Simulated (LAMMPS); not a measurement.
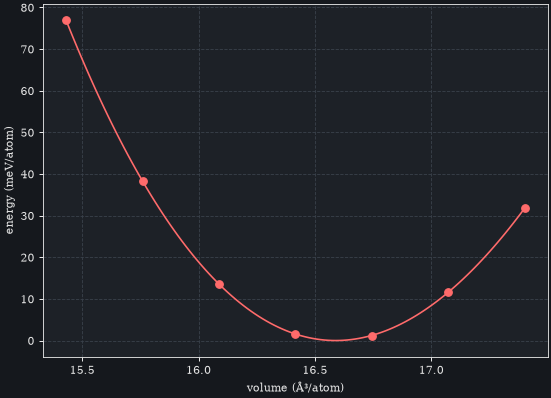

Plotted: energy against volume.

Calculation (LAMMPS 22 Jul 2025 update 4): interatomic potential or force field; energies at scaled volumes of the given cell, shape and fractions fixed unless a setting frees them, counted from the fit's minimum, third-order Birch-Murnaghan fit.

For which of these solids was it computed?
A. Al, Fm-3m (No. 225)
B. SiC, P6_3mc (No. 186)
C. Si, P6_3/mmc (No. 194)
D. W, Pm-3n (No. 223)

D, W: energy from 1.22 meV/atom to 76.94 meV/atom, V0 16.59 Å³/atom, B0 275 GPa. The others give: Si, energy from 0.12 meV/atom to 22.91 meV/atom, V0 20.04 Å³/atom, B0 97.7 GPa; SiC, energy from 0.05 meV/atom to 36.41 meV/atom, V0 10.31 Å³/atom, B0 223 GPa; Al, energy from 0.29 meV/atom to 18.20 meV/atom, V0 16.41 Å³/atom, B0 80.4 GPa.

For Si, limits of the calculation: shape and atomic fractions are frozen while scaling, which makes layered, chain and framework solids too stiff.

For SiC, limits of the calculation: shape and atomic fractions are frozen while scaling, which makes layered, chain and framework solids too stiff.

Run times: 4 timed runs behind this took 0.09 to 0.16 s of wall time each, on one thread of Arm Neoverse V1 or Arm Neoverse V2. Launch command of the longest: `lmp -in in.lammps -log none -nocite`. The hosts were shared with other jobs, which can slow a run.
